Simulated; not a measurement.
# ZrS: a line through a two-coordinate scan, part 2 of 2

One line of a two-coordinate grid on ZrS (Fm-3m, No. 225; 2 atoms in the cell): amplitude of mode 6 (240 cm⁻¹) is varied, at equal normal strain along x, y and z = −2.50 %.

DFT PBE, scalar-relativistic, plane waves, PAW. Earlier steps stand in the parts before.

### 7 The run at (−0.072 Å, −2.50 %)

The COD entry's cell or inner coordinates are ideal or old and differ from later refinements, so a difference from it is no clean test against experiment.

File input.yaml:

```yaml
crystal:
  lattice:
    - [0.0, 2.5489035981, 2.5489035981]
    - [2.5489035981, 0.0, 2.5489035981]
    - [2.5489035981, 2.5489035981, 0.0]
  atoms:
    - { symbol: Zr, position: [0.004839638, 0.004839638, -0.004839638] }
    - { symbol: S, position: [0.4862293733, 0.4862293733, 0.5137706267] }
basis:
  ecutwfc: 420
kpoints:
  mp_grid: { grid: [14, 14, 14] }
hamiltonian:
  xc: pbe
scf:
  occupations: { method: gaussian, width: 0.15 }
output:
  forces: true
  stress: true
  eigenvalues: true
  write_density: true
  write_potential: true
  elf: true
  volumetric_format: npy
```

Started as:

```bash
$ dft run input.yaml --threads 1 --pin off --max-ram 2048MiB --backend cpu --events-out ev --progress --plain --runs-dir out
```

The program printed, cut to the lines that bear on the results:

```text
Warning: RAYON_NUM_THREADS=1 ignored (pool sized by the plan → 1); use --threads N
[...]
Pseudopotentials: kind: paw
Pseudopotential: Zr, paw, valence charge 12, recommended cutoff 420 eV (normal), Zr.paw
Pseudopotential: S, paw, valence charge 6, recommended cutoff 420 eV (normal), S.paw
Functional definition: PBE
[...]
Crystal: 2 atoms, lattice volume = 33.120 Å³
Basis set: ecut = 420 eV, 645 PW (Γ), exchange–correlation on 50×50×50 points (8 copies of the dense FFT grid, shifted against one another)
Bands: 13, of which v1, the nominal top of the filled ones, is band 9 counted from 1 (8 counted from 0)
Symmetry: 8 space group operations
Space group: I4mm (ITA 107), of the structure as read, at distance tolerance 3.2e-5 Å
k-points: 244 of 2744 (time reversal used)
[...]
SCF iter   1: F=—  HF=-5088.565260 eV  |F-HF|=—  |Δ(HF+E_count)|=         —  Δρ=1.82e-3  dr2=9.70e-4  ethr=1.77e-3  ⟨swp⟩=5.6  Hψ=40307  notcnv=0
[...]
SCF iter   7: F=-5088.562736 eV  HF=-5088.562736 eV  |F-HF|=3.78e-9  |Δ(HF+E_count)|=   4.70e-8  Δρ=3.68e-6  dr2=4.87e-9  ethr=5.56e-10  ⟨swp⟩=10.1  Hψ=23286  notcnv=0
[...]
SCF converged after 7 iterations
Free energy (F): -5088.562736 eV
[...]
E sigma→0 (E₀):  -5088.555031 eV
Entropy (-TS):   -0.015410 eV (-7.705 meV/atom)
Fermi energy:    16.086652 eV
[...]
--- Forces (eV/Å), atoms counted from 1 ---
  atom   1  Zr     0.00000000     0.00000000    -0.76830277
  atom   2  S     -0.00000000     0.00000000     0.76831205
[...]
--- Stress (GPa, compression-positive) ---
       11.793081       0.000000       0.000000
        0.000000      11.793081       0.000000
        0.000000       0.000000      14.630940
  P = ⅓ Tr σ = 12.7390 GPa (127.390 kbar)
--- Band table (eV; the first three rows and the last of 244) ---
  k-point 0: bands = ["-33.6994", "-11.6846", "-11.6716", "-11.6716", "-0.1699", "12.4243", "12.4387", "12.4387", "14.5617", "14.6575", "14.6575", "15.3216", "15.4718", "18.7125", "23.2553", "28.9865", "28.9865"]
[...]
```

It took 15 s on 1 thread of AMD EPYC 7R43 (Zen 3), shared host; peak memory 0.49 GiB.

The maps below are laid out on this run's own conventional cell (a, b, c = 3.605, 3.605, 5.098 Å).

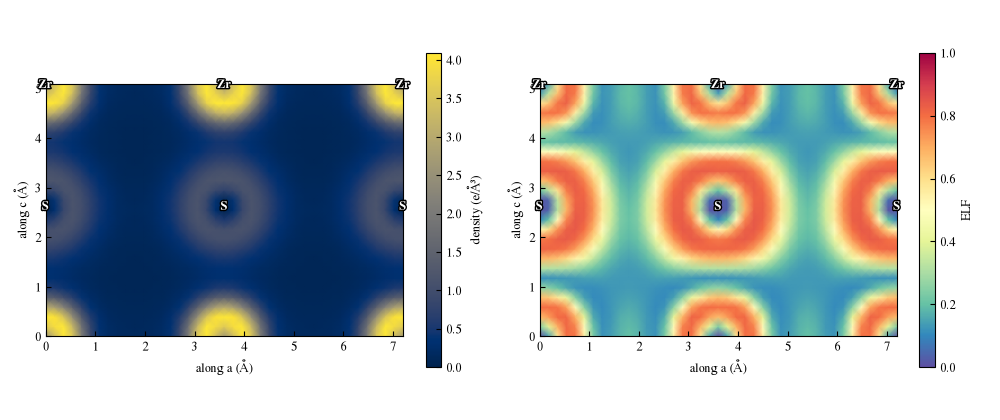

Density (left) and ELF (right) in a lattice plane of the grid's cell (edges 3.60 and 5.10 Å, at 0.000 of the third edge), which holds Zr and S. Only atoms in the plane are labelled. Both are smooth fields of the valence electrons: close to the nuclei they are not physical.

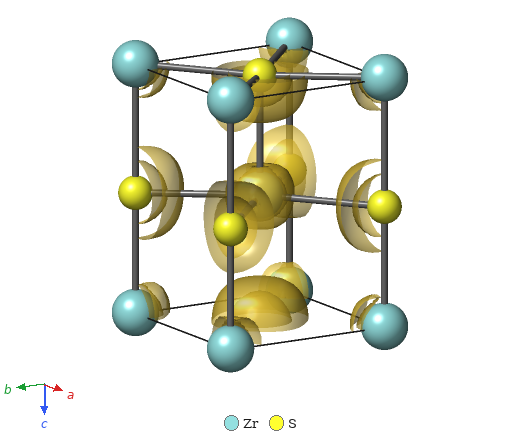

Surface of ELF = 0.78, drawn in one cell.

Maxima of ELF outside the ion cores: 0.84 in the shell around S, 0.9 Å from S.

Energy on the map's scale: 127 meV.

### 8 Grid point (−0.036 Å, −2.50 %)

File input.yaml:

```yaml
crystal:
  lattice:
    - [0.0, 2.5489035981, 2.5489035981]
    - [2.5489035981, 0.0, 2.5489035981]
    - [2.5489035981, 2.5489035981, 0.0]
  atoms:
    - { symbol: Zr, position: [0.002419819, 0.002419819, -0.002419819] }
    - { symbol: S, position: [0.4931146866, 0.4931146866, 0.5068853134] }
basis:
  ecutwfc: 420
kpoints:
  mp_grid: { grid: [14, 14, 14] }
hamiltonian:
  xc: pbe
scf:
  occupations: { method: gaussian, width: 0.15 }
output:
  forces: true
  stress: true
  eigenvalues: true
```

Started as:

```bash
$ dft run input.yaml --threads 1 --pin off --max-ram 2048MiB --backend cpu --events-out ev --progress --plain --runs-dir out
```

The program printed, cut to the lines that bear on the results:

```text
[...]
SCF converged after 6 iterations
Free energy (F): -5088.589674 eV
[...]
E sigma→0 (E₀):  -5088.582310 eV
Entropy (-TS):   -0.014727 eV (-7.363 meV/atom)
Fermi energy:    16.099701 eV
[...]
--- Forces (eV/Å), atoms counted from 1 ---
  atom   1  Zr     0.00000000     0.00000000    -0.36964413
  atom   2  S     -0.00000000     0.00000000     0.36968918
[...]
--- Stress (GPa, compression-positive) ---
       11.953606       0.000000       0.000000
        0.000000      11.953606       0.000000
        0.000000       0.000000      12.683756
  P = ⅓ Tr σ = 12.1970 GPa (121.970 kbar)
--- Band table (eV; the first three rows and the last of 244) ---
  k-point 0: bands = ["-33.7048", "-11.6807", "-11.6775", "-11.6775", "-0.1722", "12.5074", "12.5115", "12.5115", "14.5519", "14.5768", "14.5768", "15.3133", "15.3521", "18.7269", "23.2997", "28.9919", "28.9919"]
[...]
```

It took 11 s on 1 thread of AMD EPYC 7R43 (Zen 3), shared host; peak memory 0.5 GiB.

Energy on the map's scale: 100 meV.

### 9 Grid point (0.000 Å, −2.50 %)

input.yaml: that of step 8 with these lines changed.

```diff
@@ -6,4 +6,4 @@
   atoms:
-    - { symbol: Zr, position: [0.002419819, 0.002419819, -0.002419819] }
-    - { symbol: S, position: [0.4931146866, 0.4931146866, 0.5068853134] }
+    - { symbol: Zr, position: [0.0, 0.0, 0.0] }
+    - { symbol: S, position: [0.5, 0.5, 0.5] }
 basis:
@@ -20 +20,5 @@
   eigenvalues: true
+  write_density: true
+  write_potential: true
+  elf: true
+  volumetric_format: npy
```

Started as:

```bash
$ dft run input.yaml --threads 1 --pin off --max-ram 2048MiB --backend cpu --events-out ev --progress --plain --runs-dir out
```

The program printed, cut to the lines that bear on the results:

```text
Warning: RAYON_NUM_THREADS=1 ignored (pool sized by the plan → 1); use --threads N
[...]
Pseudopotentials: kind: paw
Pseudopotential: Zr, paw, valence charge 12, recommended cutoff 420 eV (normal), Zr.paw
Pseudopotential: S, paw, valence charge 6, recommended cutoff 420 eV (normal), S.paw
Functional definition: PBE
[...]
Crystal: 2 atoms, lattice volume = 33.120 Å³
Basis set: ecut = 420 eV, 645 PW (Γ), exchange–correlation on 50×50×50 points (8 copies of the dense FFT grid, shifted against one another)
Bands: 13, of which v1, the nominal top of the filled ones, is band 9 counted from 1 (8 counted from 0)
Symmetry: 48 space group operations
Space group: Fm-3m (ITA 225), of the structure as read, at distance tolerance 3.2e-5 Å
k-points: 104 of 2744
[...]
SCF iter   1: F=—  HF=-5088.600787 eV  |F-HF|=—  |Δ(HF+E_count)|=         —  Δρ=1.66e-3  dr2=8.62e-4  ethr=1.77e-3  ⟨swp⟩=5.5  Hψ=17150  notcnv=0
[...]
SCF iter   6: F=-5088.598335 eV  HF=-5088.598335 eV  |F-HF|=2.63e-9  |Δ(HF+E_count)|=   3.75e-8  Δρ=2.98e-6  dr2=3.36e-9  ethr=2.04e-10  ⟨swp⟩=8.0  Hψ=10126  notcnv=0
[...]
SCF converged after 6 iterations
Free energy (F): -5088.598335 eV
[...]
E sigma→0 (E₀):  -5088.590993 eV
Entropy (-TS):   -0.014684 eV (-7.342 meV/atom)
Fermi energy:    16.104479 eV
[...]
--- Forces (eV/Å), atoms counted from 1 ---
  atom   1  Zr    -0.00000000     0.00000000     0.00000000
  atom   2  S      0.00000000     0.00000000    -0.00000000
[...]
--- Stress (GPa, compression-positive) ---
       12.018932       0.000000      -0.000000
       -0.000000      12.018932       0.000000
        0.000000      -0.000000      12.018932
  P = ⅓ Tr σ = 12.0189 GPa (120.189 kbar)
--- Band table (eV; the first three rows and the last of 104) ---
  k-point 0: bands = ["-33.7069", "-11.6797", "-11.6797", "-11.6797", "-0.1729", "12.5370", "12.5370", "12.5370", "14.5485", "14.5485", "14.5485", "15.3103", "15.3103", "18.7318", "23.3147", "28.9937", "28.9937"]
[...]
```

It took 3.4 s on 1 thread of AMD EPYC 7R43 (Zen 3), shared host; peak memory 0.41 GiB.

Axes a, b and c in the maps are those of this run's conventional cell (a, b, c = 5.098, 5.098, 5.098 Å).

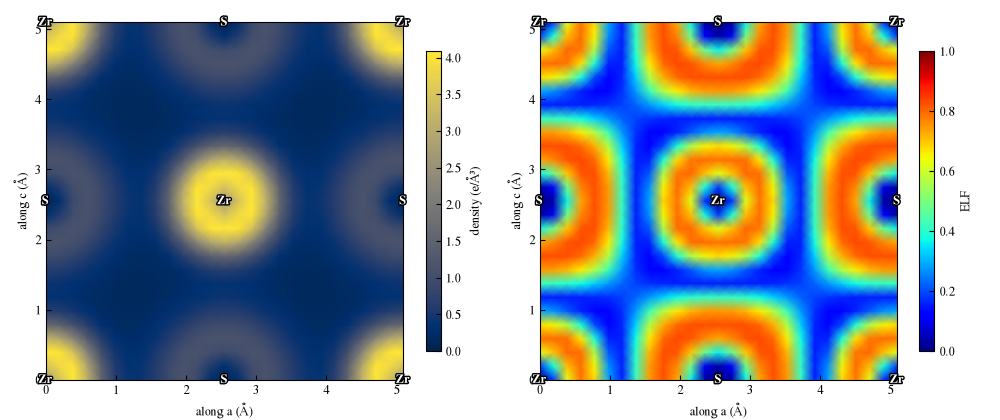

Density (left) and ELF (right) in a lattice plane of the grid's cell (edges 5.10 and 5.10 Å, at 0.000 of the third edge), which holds Zr and S. Only atoms in the plane are labelled. Both are smooth fields of the valence electrons: close to the nuclei they are not physical.

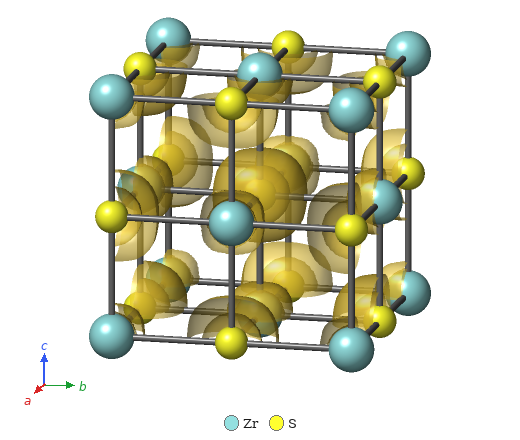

Surface of ELF = 0.77, drawn in one cell.

Outside the cores ELF peaks at 0.83 in the shell around S, 0.8 Å from S.

On the map this point reads 92 meV.

### 10 What came out

This closing draws on all 2 parts.

| amplitude of mode 6 (240 cm⁻¹), largest displacement in the unstrained cell (Å) | step | energy (meV) | slope (meV per Å) | pressure (GPa) | largest force on an atom (eV/Å) |
| --- | --- | --- | --- | --- | --- |
| −0.180 | 3 | 339 | −3114 | 16.59 | 2.36 |
| −0.144 | 4 | 243 | −2269 | 14.92 | 1.72 |
| −0.108 | 6 | 174 | −1584 | 13.64 | 1.20 |
| −0.072 | 7 | 127 | −1012 | 12.74 | 0.77 |
| −0.036 | 8 | 100 | −487 | 12.20 | 0.37 |
| 0.000 | 9 | 92 | 0 | 12.02 | 0.00 |
| 0.036 | – | 100 | 487 | 12.20 | 0.37 |
| 0.072 | – | 127 | 1012 | 12.74 | 0.77 |
| 0.108 | – | 174 | 1584 | 13.64 | 1.20 |
| 0.144 | – | 243 | 2269 | 14.92 | 1.72 |
| 0.180 | – | 339 | 3114 | 16.59 | 2.36 |

Energies count from the relaxed high-symmetry cell. Rows without a step come from runs not printed here or follow by symmetry. Slopes come from the forces (and the stress, where the cell changes), not from differences of energies.

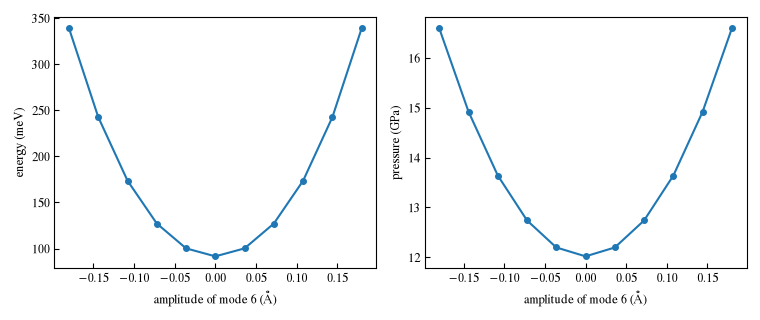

Energy and pressure along the line.

| run | outcome |
| --- | --- |
| step 5, run with occupations.method tetrahedron_uncorrected, width left out (against step 4) | +18.5 meV/atom; the largest force goes from 1.72 to 1.64 eV/Å |

The lowest point of the line is at 0.000 Å, 92 meV from the zero. A fit to energies and slopes at the lowest point and its two neighbours puts the minimum at 0.0000 Å, with a curvature of about 13000 meV per Å². The highest point computed, at −0.180 Å, lies 247 meV above the lowest. This is one cut through a surface in two coordinates; the map's lowest point lies off it. A rigid map gives upper bounds: relaxing the other coordinates can only lower a point.
